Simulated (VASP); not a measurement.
# MoS2: phonons from a supercell, part 4 of 4

Aim: the phonon dispersion and thermal properties of MoS2. The start is a cell from a database of measured crystal structures.

VASP 6.6.1; LDA, no spin polarisation; plane waves and PAW (Mo, S).

So far. Step 2 (Relax the host): The run ended after 16 ionic steps, 0.072 eV below its first step, once forces and stress met EDIFFG = -0.02. Step 3 (Tight relaxation): The run ended after 8 ionic steps, 0.000 eV below its first step, once forces and stress met EDIFFG = -0.002.

The database entry behind the starting cell differs from later determinations by our own check (about 0.3 % long), so it need not match the best structure at ambient conditions.

## 5. Force constants in the supercell

System of this step: MoS2. The cell holds 54 atoms: 18 Mo and 36 S. Its edges and angles: a = 9.368 Å, b = 9.368 Å, c = 12.047 Å, α = 90.0°, β = 90.0°, γ = 120.0°. It derives from MoS2.

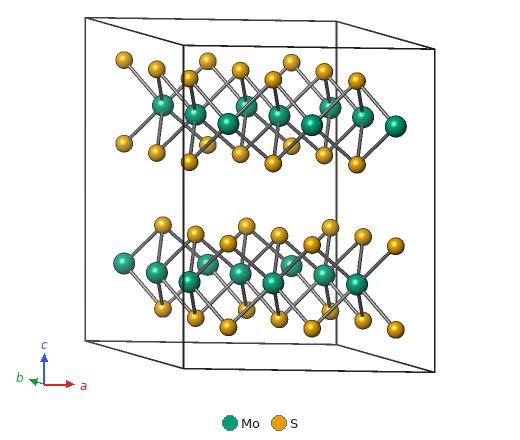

The cell of this step (molybdenum teal, sulfur orange).

Each independent atom is moved by 0.015 Å both ways; the forces give the force constants out to half the supercell.

File INCAR:

```
SYSTEM = MoS2
PREC = Accurate
ENCUT = 350
EDIFF = 1E-07
NELM = 120
ISMEAR = 0
SIGMA = 0.05
LREAL = Auto
ALGO = Fast
GGA = CA
NBANDS = 200
LASPH = .TRUE.
LWAVE = .FALSE.
LCHARG = .FALSE.
KPAR = 4
IBRION = 6
NSW = 1
NFREE = 2
POTIM = 0.015
ISIF = 0
ADDGRID = .TRUE.
```

File POSCAR:

```
MoS2
1.0
    9.3676645851      0.0000000000      0.0000000000
   -4.6838322924      8.1126355047      0.0000000000
    0.0000000000      0.0000000000     12.0472075054
Mo S
18 36
Direct
    0.2222222222      0.1111111111      0.7500000000
    0.2222222222      0.4444444444      0.7500000000
    0.2222222222      0.7777777778      0.7500000000
    0.5555555556      0.1111111111      0.7500000000
    0.5555555556      0.4444444444      0.7500000000
    0.5555555556      0.7777777778      0.7500000000
    0.8888888889      0.1111111111      0.7500000000
    0.8888888889      0.4444444444      0.7500000000
    0.8888888889      0.7777777778      0.7500000000
    0.1111111111      0.2222222222      0.2500000000
    0.1111111111      0.5555555556      0.2500000000
    0.1111111111      0.8888888889      0.2500000000
    0.4444444444      0.2222222222      0.2500000000
    0.4444444444      0.5555555556      0.2500000000
    0.4444444444      0.8888888889      0.2500000000
    0.7777777778      0.2222222222      0.2500000000
    0.7777777778      0.5555555556      0.2500000000
    0.7777777778      0.8888888889      0.2500000000
    0.2222222222      0.1111111111      0.3793064925
    0.2222222222      0.4444444444      0.3793064925
    0.2222222222      0.7777777778      0.3793064925
    0.5555555556      0.1111111111      0.3793064925
    0.5555555556      0.4444444444      0.3793064925
    0.5555555556      0.7777777778      0.3793064925
    0.8888888889      0.1111111111      0.3793064925
    0.8888888889      0.4444444444      0.3793064925
    0.8888888889      0.7777777778      0.3793064925
    0.1111111111      0.2222222222      0.8793064925
    0.1111111111      0.5555555556      0.8793064925
    0.1111111111      0.8888888889      0.8793064925
    0.4444444444      0.2222222222      0.8793064925
    0.4444444444      0.5555555556      0.8793064925
    0.4444444444      0.8888888889      0.8793064925
    0.7777777778      0.2222222222      0.8793064925
    0.7777777778      0.5555555556      0.8793064925
    0.7777777778      0.8888888889      0.8793064925
    0.2222222222      0.1111111111      0.1206935075
    0.2222222222      0.4444444444      0.1206935075
    0.2222222222      0.7777777778      0.1206935075
    0.5555555556      0.1111111111      0.1206935075
    0.5555555556      0.4444444444      0.1206935075
    0.5555555556      0.7777777778      0.1206935075
    0.8888888889      0.1111111111      0.1206935075
    0.8888888889      0.4444444444      0.1206935075
    0.8888888889      0.7777777778      0.1206935075
    0.1111111111      0.2222222222      0.6206935075
    0.1111111111      0.5555555556      0.6206935075
    0.1111111111      0.8888888889      0.6206935075
    0.4444444444      0.2222222222      0.6206935075
    0.4444444444      0.5555555556      0.6206935075
    0.4444444444      0.8888888889      0.6206935075
    0.7777777778      0.2222222222      0.6206935075
    0.7777777778      0.5555555556      0.6206935075
    0.7777777778      0.8888888889      0.6206935075
```

File KPOINTS:

```
Automatic mesh
0
Gamma
2 2 2
0 0 0
```

The projector-augmented-wave data sets are Mo and S (LDA family, release 64).

On the command line:

```
mpirun -np 4 vasp_std
```

Log:

```text
[banner, memory and clock lines left out]
running    4 mpi-ranks, on    1 nodes
 distrk:  each k-point on    1 cores,    4 groups
 distr:  one band on    1 cores,    1 groups

 POSCAR found type information on POSCAR MoS
 POSCAR found :  2 types and      54 ions
 LDA part: xc-table for (Slater(with rela. corr.)+CA(PZ))
 , standard interpolation
 POSCAR, INCAR and KPOINTS ok, starting setup
 FFT: planning ... GRIDC
 FFT: planning ... GRID_SOFT
 FFT: planning ... GRID
 WAVECAR not read
 entering main loop
       N       E                     dE             d eps       ncg     rms          rms(c)
DAV:   1     0.137979074930E+04    0.13798E+04   -0.11636E+05  1608   0.106E+03
DAV:   2    -0.312357376523E+03   -0.16921E+04   -0.16135E+04  1968   0.245E+02
DAV:   3    -0.461166706604E+03   -0.14881E+03   -0.14726E+03  2000   0.682E+01
DAV:   4    -0.466667013316E+03   -0.55003E+01   -0.54680E+01  2144   0.140E+01
DAV:   5    -0.466812182973E+03   -0.14517E+00   -0.14473E+00  2088   0.223E+00    0.115E+02
RMM:   6    -0.444972451713E+03    0.21840E+02   -0.12922E+02  1698   0.169E+01    0.384E+01
RMM:   7    -0.440848713378E+03    0.41237E+01   -0.23523E+01  1600   0.895E+00    0.248E+01
RMM:   8    -0.440876458658E+03   -0.27745E-01   -0.10575E+01  1640   0.552E+00    0.444E+00
RMM:   9    -0.440800277512E+03    0.76181E-01   -0.25904E+00  1659   0.288E+00    0.379E+00
RMM:  10    -0.440803879295E+03   -0.36018E-02   -0.58945E-01  1866   0.108E+00    0.142E+00
RMM:  11    -0.440801088563E+03    0.27907E-02   -0.10047E-01  1752   0.472E-01    0.805E-01
RMM:  12    -0.440802153087E+03   -0.10645E-02   -0.16622E-02  1813   0.200E-01    0.305E-01
RMM:  13    -0.440802330952E+03   -0.17787E-03   -0.61359E-03  1633   0.139E-01    0.267E-01
RMM:  14    -0.440802107820E+03    0.22313E-03   -0.16784E-03  1714   0.764E-02    0.140E-01
RMM:  15    -0.440802108117E+03   -0.29718E-06   -0.51854E-04  1841   0.309E-02    0.871E-02
RMM:  16    -0.440802105525E+03    0.25926E-05   -0.93089E-05  1977   0.128E-02    0.166E-02
RMM:  17    -0.440802105639E+03   -0.11478E-06   -0.13267E-05  1949   0.506E-03    0.184E-02
RMM:  18    -0.440802102528E+03    0.31117E-05   -0.24166E-05  1634   0.811E-03    0.810E-03
RMM:  19    -0.440802102925E+03   -0.39732E-06   -0.57521E-06  1822   0.404E-03    0.503E-03
RMM:  20    -0.440802103030E+03   -0.10504E-06   -0.11457E-06  1627   0.157E-03    0.470E-03
RMM:  21    -0.440802102955E+03    0.74822E-07   -0.20419E-07   961   0.840E-04
   1 F= -.44080210E+03 E0= -.44080210E+03  d E =-.182641E-10
 Found     4 degrees of freedom:
 Finite differences POTIM= 0.01500 DOF=   4
 bond charge predicted
       N       E                     dE             d eps       ncg     rms          rms(c)
DAV:   1    -0.440798922423E+03    0.31806E-02   -0.64489E-01  3632   0.134E+00    0.275E-01
RMM:   2    -0.440799071255E+03   -0.14883E-03   -0.45013E-03  3200   0.129E-01    0.105E-01
RMM:   3    -0.440799072418E+03   -0.11632E-05   -0.14083E-03  3617   0.491E-02    0.645E-02
RMM:   4    -0.440799051763E+03    0.20655E-04   -0.28460E-04  3571   0.234E-02    0.487E-02
RMM:   5    -0.440799032856E+03    0.18906E-04   -0.93967E-05  3250   0.159E-02    0.747E-03
RMM:   6    -0.440799034799E+03   -0.19426E-05   -0.31584E-05  3865   0.710E-03    0.366E-03
RMM:   7    -0.440799034939E+03   -0.13957E-06   -0.43467E-06  3469   0.279E-03    0.279E-03
RMM:   8    -0.440799034984E+03   -0.45729E-07   -0.86676E-07  2726   0.128E-03
   2 F= -.44079903E+03 E0= -.44079903E+03  d E =-.112077E-12
[...]
3 F= -.44079903E+03 E0= -.44079903E+03  d E =-.314114E-12
[...]
4 F= -.44079883E+03 E0= -.44079883E+03  d E =-.472275E-12
[...]
5 F= -.44079883E+03 E0= -.44079883E+03  d E =-.474629E-12
[...]
6 F= -.44080071E+03 E0= -.44080071E+03  d E =-.440340E-12
[...]
7 F= -.44080071E+03 E0= -.44080071E+03  d E =-.475821E-12
[...]
8 F= -.44080039E+03 E0= -.44080039E+03  d E =-.518930E-12
 Finite differences progress:
  Degree of freedom:   4/  4
  Displacement:        1/  2
  Total:               7/  8
 bond charge predicted
       N       E                     dE             d eps       ncg     rms          rms(c)
DAV:   1    -0.440796231699E+03    0.41582E-02   -0.10066E+00  1648   0.132E+00    0.854E-01
RMM:   2    -0.440799509234E+03   -0.32775E-02   -0.40933E-02  1614   0.351E-01    0.292E-01
RMM:   3    -0.440800294886E+03   -0.78565E-03   -0.86635E-03  1750   0.141E-01    0.232E-01
RMM:   4    -0.440800383831E+03   -0.88945E-04   -0.17107E-03  1688   0.676E-02    0.203E-01
RMM:   5    -0.440800256470E+03    0.12736E-03   -0.68387E-04  1616   0.423E-02    0.518E-02
RMM:   6    -0.440800256860E+03   -0.38943E-06   -0.16341E-04  1840   0.181E-02    0.379E-02
RMM:   7    -0.440800251934E+03    0.49258E-05   -0.30483E-05  1825   0.706E-03    0.256E-02
RMM:   8    -0.440800248968E+03    0.29662E-05   -0.16995E-05  1701   0.508E-03    0.768E-03
RMM:   9    -0.440800249267E+03   -0.29885E-06   -0.54983E-06  1712   0.330E-03    0.207E-03
RMM:  10    -0.440800249308E+03   -0.41589E-07   -0.82295E-07  1340   0.143E-03
   9 F= -.44080025E+03 E0= -.44080025E+03  d E =-.445506E-12
 Finite differences progress:
  Degree of freedom:   4/  4
  Displacement:        2/  2
  Total:               8/  8
```

It took 20 min on 4 MPI ranks of Intel Xeon 6975P-C (Granite Rapids), shared host; peak memory 5.7 GiB.

OUTCAR, selected parts (step 5):

```text
   k-points           NKPTS =      4   k-points in BZ     NKDIM =      4   number of bands    NBANDS=    200

   ENCUT  =  350.0 eV  25.72 Ry    5.07 a.u.  14.29 14.29 18.38*2*pi/ulx,y,z

   NELECT =     324.0000    total number of electrons

 E-fermi :   6.5776

 k-point     1 :       0.0000    0.0000    0.0000
  band No.  band energies     occupation
    ...
    158       5.4559      2.00000
    159       5.4559      2.00000
    160       5.6844      2.00000
    161       5.6844      2.00000
    162       6.3389      2.00000
    163       7.4473      0.00000
    164       7.4473      0.00000
    165       7.4506      0.00000
    166       7.4506      0.00000
    167       7.6512      0.00000
    ...

 POSITION                                       TOTAL-FORCE (eV/Angst)
 -----------------------------------------------------------------------------------
      1.56128      0.90140      9.03541         0.000000     -0.000000      0.001605
      0.00000      3.60562      9.03541        -0.000146     -0.000215     -0.000398
     -1.56128      6.30983      9.03541        -0.000259     -0.000019     -0.000398
      4.68383      0.90140      9.03541        -0.000113      0.000234     -0.000398
      3.12255      3.60562      9.03541         0.000146     -0.000215     -0.000398
      1.56128      6.30983      9.03541         0.000000     -0.000000      0.000143
      7.80639      0.90140      9.03541         0.000113      0.000234     -0.000398
      6.24511      3.60562      9.03541         0.000000     -0.000000      0.000516
      4.68383      6.30983      9.03541         0.000259     -0.000019     -0.000398
      0.00000      1.80281      3.01180        -0.051076      0.029489     -0.074901
     -1.56128      4.50702      3.01180        -0.000054     -0.000031     -0.002767
     -3.12255      7.21123      3.01180        -0.000000     -0.058977     -0.074901
      3.12255      1.80281      3.01180         0.051076      0.029489     -0.074901
      1.56128      4.50702      3.01180         0.000000      0.001618     -0.002897
     -0.00000      7.21123      3.01180         0.001401     -0.000809     -0.002897
      6.24511      1.80281      3.01180         0.000000      0.000062     -0.002767
      4.68383      4.50702      3.01180         0.000054     -0.000031     -0.002767
      3.12255      7.21123      3.01180        -0.001401     -0.000809     -0.002897
      1.56128      0.90140      4.55458         0.000000     -0.000000      0.244672
      0.00000      3.60562      4.56958         0.001126     -0.000454      0.009436
     -1.56128      6.30983      4.56958         0.000169      0.001202      0.009436
      4.68383      0.90140      4.56958        -0.000956     -0.000748      0.009436
      3.12255      3.60562      4.56958        -0.001126     -0.000454      0.009436
      1.56128      6.30983      4.56958         0.000000     -0.000000      0.003142
[...]
-----------------------------------------------------------------------------------
    total drift:                               -0.000003     -0.000002      0.000451

  FREE ENERGIE OF THE ION-ELECTRON SYSTEM (eV)
  ---------------------------------------------------
  free  energy   TOTEN  =      -440.8002493083 eV

  energy  without entropy=     -440.8002493083  energy(sigma->0) =     -440.80024931

 Eigenvectors and eigenvalues of the dynamical matrix
 ----------------------------------------------------

   1 f  =   14.336447 THz    90.078555 2PiTHz  478.212404 cm-1    59.290755 meV
             X         Y         Z           dx          dy          dz
      1.561277  0.901404  9.035406    -0.000000   -0.000000    0.147615
      0.000000  3.605616  9.035406     0.000000    0.000000    0.147615
     -1.561277  6.309828  9.035406     0.000000   -0.000000    0.147615
      4.683832  0.901404  9.035406    -0.000000   -0.000000    0.147615
      3.122555  3.605616  9.035406    -0.000000   -0.000000    0.147615
      1.561277  6.309828  9.035406     0.000000   -0.000000    0.147615
      7.806387  0.901404  9.035406    -0.000000   -0.000000    0.147615
      6.245110  3.605616  9.035406    -0.000000   -0.000000    0.147615
      4.683832  6.309828  9.035406    -0.000000    0.000000    0.147615
      0.000000  1.802808  3.011802    -0.000000   -0.000000   -0.147615
     -1.561277  4.507020  3.011802    -0.000000    0.000000   -0.147615
     -3.122555  7.211232  3.011802    -0.000000    0.000000   -0.147615
      3.122555  1.802808  3.011802     0.000000    0.000000   -0.147615
      1.561277  4.507020  3.011802    -0.000000    0.000000   -0.147615
     -0.000000  7.211232  3.011802     0.000000   -0.000000   -0.147615
      6.245110  1.802808  3.011802     0.000000   -0.000000   -0.147615
      4.683832  4.507020  3.011802    -0.000000    0.000000   -0.147615
      3.122555  7.211232  3.011802     0.000000    0.000000   -0.147615
      1.561277  0.901404  4.569584    -0.000000   -0.000000    0.129933
      0.000000  3.605616  4.569584     0.000000    0.000000    0.129933
     -1.561277  6.309828  4.569584     0.000000   -0.000000    0.129933
      4.683832  0.901404  4.569584     0.000000    0.000000    0.129933
      3.122555  3.605616  4.569584     0.000000   -0.000000    0.129933
      1.561277  6.309828  4.569584    -0.000000   -0.000000    0.129933
[...]
4.683832  4.507020  7.477623     0.000000    0.000000   -0.129933
      3.122555  7.211232  7.477623     0.000000    0.000000   -0.129933

   2 f  =   14.208674 THz    89.275734 2PiTHz  473.950362 cm-1    58.762329 meV
             X         Y         Z           dx          dy          dz
      1.561277  0.901404  9.035406    -0.000000   -0.000000   -0.149120
      0.000000  3.605616  9.035406     0.000000    0.000000   -0.149120
     -1.561277  6.309828  9.035406     0.000000   -0.000000   -0.149120
      4.683832  0.901404  9.035406    -0.000000    0.000000   -0.149120
      3.122555  3.605616  9.035406     0.000000    0.000000   -0.149120
      1.561277  6.309828  9.035406    -0.000000   -0.000000   -0.149120
      7.806387  0.901404  9.035406     0.000000    0.000000   -0.149120
      6.245110  3.605616  9.035406    -0.000000   -0.000000   -0.149120
      4.683832  6.309828  9.035406     0.000000    0.000000   -0.149120
      0.000000  1.802808  3.011802    -0.000000   -0.000000   -0.149120
     -1.561277  4.507020  3.011802     0.000000    0.000000   -0.149120
     -3.122555  7.211232  3.011802    -0.000000    0.000000   -0.149120
      3.122555  1.802808  3.011802    -0.000000    0.000000   -0.149120
      1.561277  4.507020  3.011802     0.000000   -0.000000   -0.149120
     -0.000000  7.211232  3.011802     0.000000    0.000000   -0.149120
      6.245110  1.802808  3.011802    -0.000000    0.000000   -0.149120
      4.683832  4.507020  3.011802     0.000000    0.000000   -0.149120
      3.122555  7.211232  3.011802    -0.000000   -0.000000   -0.149120
      1.561277  0.901404  4.569584     0.000000   -0.000000    0.129071
      0.000000  3.605616  4.569584     0.000000    0.000000    0.129071
     -1.561277  6.309828  4.569584     0.000000   -0.000000    0.129071
      4.683832  0.901404  4.569584     0.000000   -0.000000    0.129071
      3.122555  3.605616  4.569584     0.000000   -0.000000    0.129071
      1.561277  6.309828  4.569584     0.000000    0.000000    0.129071
[...]
4.683832  4.507020  7.477623     0.000000   -0.000000    0.129071
      3.122555  7.211232  7.477623     0.000000    0.000000    0.129071

   3 f  =   12.711251 THz    79.867145 2PiTHz  424.001691 cm-1    52.569486 meV
             X         Y         Z           dx          dy          dz
    [... 9114 further lines ...]
      6.245110  1.802808  7.477623    -0.087885    0.058153   -0.000000
      4.683832  4.507020  7.477623    -0.087885    0.058153   -0.000000
      3.122555  7.211232  7.477623    -0.087885    0.058153   -0.000000

 ELASTIC MODULI CONTR FROM IONIC RELAXATION (kBar)
 Direction    XX          YY          ZZ          XY          YZ          ZX
 --------------------------------------------------------------------------------
 XX           0.0000      0.0000      0.0000      0.0000      0.0000      0.0000
 YY           0.0000      0.0000      0.0000      0.0000      0.0000      0.0000
 ZZ           0.0000      0.0000      0.0000      0.0000      0.0000      0.0000
 XY           0.0000      0.0000      0.0000      0.0000      0.0000      0.0000
 YZ           0.0000      0.0000      0.0000      0.0000      0.0000      0.0000
 ZX           0.0000      0.0000      0.0000      0.0000      0.0000      0.0000
 --------------------------------------------------------------------------------

[... 2 parts as in an earlier step ...]

[... 10 further parts left out ...]
```

The last energy, forces, stress and levels in OUTCAR belong to the last displaced cell, not to the cell of POSCAR.

This step gave:

```yaml
electrons: 324
lowest_frequency: 4.66e-6 cm⁻¹
highest_frequency: 478.2 cm⁻¹
dynamically_stable: yes
zero_point_energy: 56.14 meV/atom
heat_capacity_300: 20.70 J/K/mol of atoms
entropy_300: 20.37 J/K/mol of atoms
```

With the long-range dipole term. The phonon branches at the labelled points (cm⁻¹):

| point | branch 1 | branch 2 | branch 3 | branch 4 | branch 15 | branch 16 | branch 17 | branch 18 |
| --- | --- | --- | --- | --- | --- | --- | --- | --- |
| Γ | 0 | 0 | 0 | 39 | 415 | 420 | 474 | 478 |
| M | 162 | 166 | 170 | 181 | 401 | 401 | 419 | 419 |
| K | 187 | 187 | 188 | 188 | 390 | 393 | 407 | 407 |
| Γ | 0 | 0 | 0 | 39 | 415 | 420 | 474 | 478 |
| A | 28 | 28 | 28 | 28 | 418 | 418 | 477 | 477 |
| L | 164 | 164 | 175 | 175 | 401 | 401 | 419 | 419 |
| H | 185 | 185 | 191 | 191 | 392 | 392 | 407 | 407 |
| A | 28 | 28 | 28 | 28 | 418 | 418 | 477 | 477 |
| jump to L | 164 | 164 | 175 | 175 | 401 | 401 | 419 | 419 |
| M | 162 | 166 | 170 | 181 | 401 | 401 | 419 | 419 |
| jump to K | 187 | 187 | 188 | 188 | 390 | 393 | 407 | 407 |
| H | 185 | 185 | 191 | 191 | 392 | 392 | 407 | 407 |

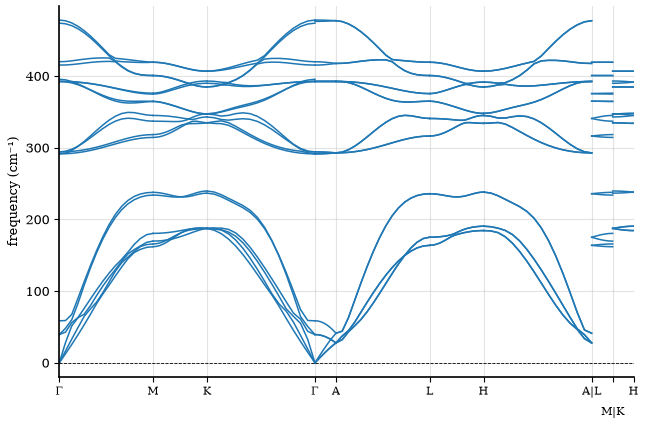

Phonon branches along the path.

The phonon density of states has structure finer than the step of the table below, so its rows give means over 25 cm⁻¹, whole bins alone (the curve runs from -16.1 to 504 cm⁻¹). Peaks (cm⁻¹: height): 177.4: 0.0715, 230.8: 0.0757, 316.2: 0.0761, 341.5: 0.136, 362.9: 0.113, 386.9: 0.197, 420.2: 0.183.

Phonon density of states against frequency; means over each step:

| frequency (cm⁻¹) | phonon density of states (states/cm⁻¹/cell) |
| --- | --- |
| 0 | 7.3e-5 |
| 25 | 0.00189 |
| 50 | 0.00836 |
| 75 | 0.0142 |
| 100 | 0.0180 |
| 125 | 0.0251 |
| 150 | 0.0410 |
| 175 | 0.0668 |
| 200 | 0.0176 |
| 225 | 0.0448 |
| 250 | 0.00230 |
| 275 | 7.7e-5 |
| 300 | 0.0413 |
| 325 | 0.0657 |
| 350 | 0.0905 |
| 375 | 0.0948 |
| 400 | 0.0878 |
| 425 | 0.0839 |
| 450 | 0.0110 |
| 475 | 0.00493 |

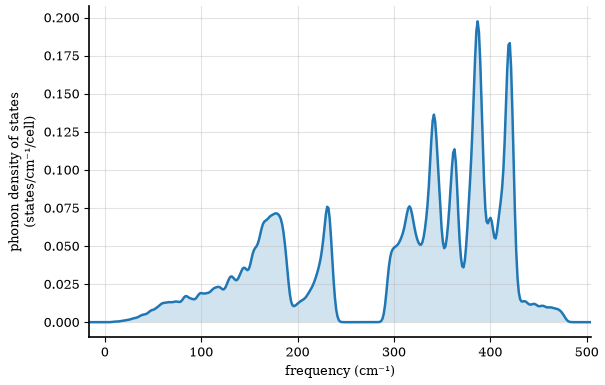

Phonon density of states, plotted against frequency.

The heat capacity at constant volume by temperature:

| temperature (K) | heat capacity at constant volume (J/K/mol of atoms) |
| --- | --- |
| 0 | 0 |
| 100 | 7.79 |
| 200 | 16.8 |
| 300 | 20.7 |
| 400 | 22.4 |
| 500 | 23.3 |
| 600 | 23.8 |
| 700 | 24.1 |
| 800 | 24.3 |
| 900 | 24.4 |
| 1000 | 24.5 |

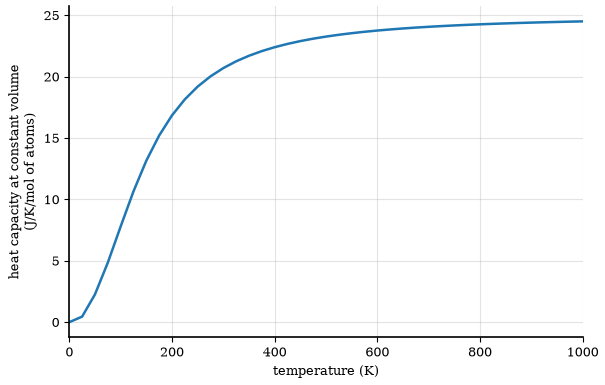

Heat capacity at constant volume, plotted against temperature.

Vibrational entropy against temperature:

| temperature (K) | vibrational entropy (J/K/mol of atoms) |
| --- | --- |
| 0 | 0 |
| 100 | 4.15 |
| 200 | 12.7 |
| 300 | 20.4 |
| 400 | 26.6 |
| 500 | 31.7 |
| 600 | 36.0 |
| 700 | 39.7 |
| 800 | 42.9 |
| 900 | 45.8 |
| 1000 | 48.3 |

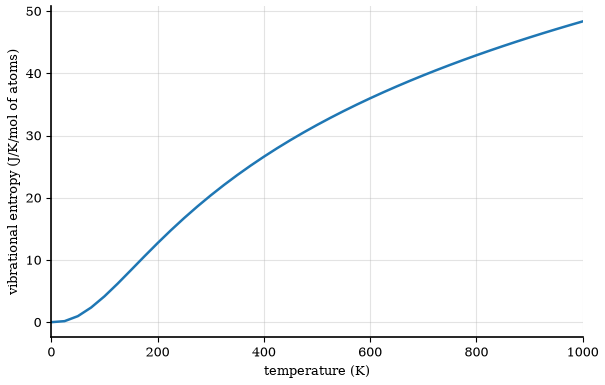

Vibrational entropy against temperature.

## 6. Outcome

- highest frequency: 478 cm⁻¹
- lowest frequency: 4.7e-6 cm⁻¹
- zero point energy: 56.1 meV/atom
- heat capacity 300: 20.7 J/K/mol of atoms
- entropy 300: 20.4 J/K/mol of atoms

What this shows: The spectrum reaches 478 cm⁻¹, and its lowest point lies at 0 cm⁻¹. No mode is imaginary, so the structure is a local minimum as far as this supercell can tell. Frequencies between the wave vectors that fit the supercell are interpolated.

[Lines on the potential files, build, host, timing and source positions are cut from VASP's logs without a mark.]

[Logs are printed without paths, hosts, clocks, repeated set-up lines and the standing remarks that a program may print on its own settings, such as how far it seeks lower states.]

[Hosts, paths, dates, database ids (printed as entryN), source tags and the programs' standing remarks are cut or masked in the printed files.]

[Runs that stopped without an error message from VASP are left out.]
